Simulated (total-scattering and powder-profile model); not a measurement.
# Thermal motion in the pair distribution function of MoRuP

MoRuP (space group Pnma, No. 62), with a = 6.035 Å, b = 3.853 Å and c = 6.944 Å. G(r) was computed for X-rays from the same positions with three strengths of thermal motion, and cut at Q = 18 Å⁻¹.

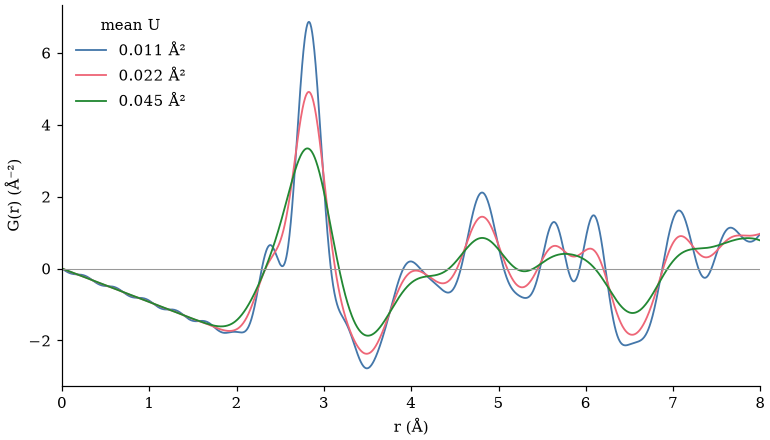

The highest peak shown, at 2.83 Å, sinks from 6.9 to 3.3 Å⁻² as the mean square displacement of the atoms (along one direction) goes from 0.011 to 0.045 Å². A pair's distance spreads by the displacements of both atoms, so its peak has the variance Uᵢ + Uⱼ; the number of pairs, and with it the area, stays. The model lets near neighbours move partly together, which keeps the first peaks sharper than the far ones.
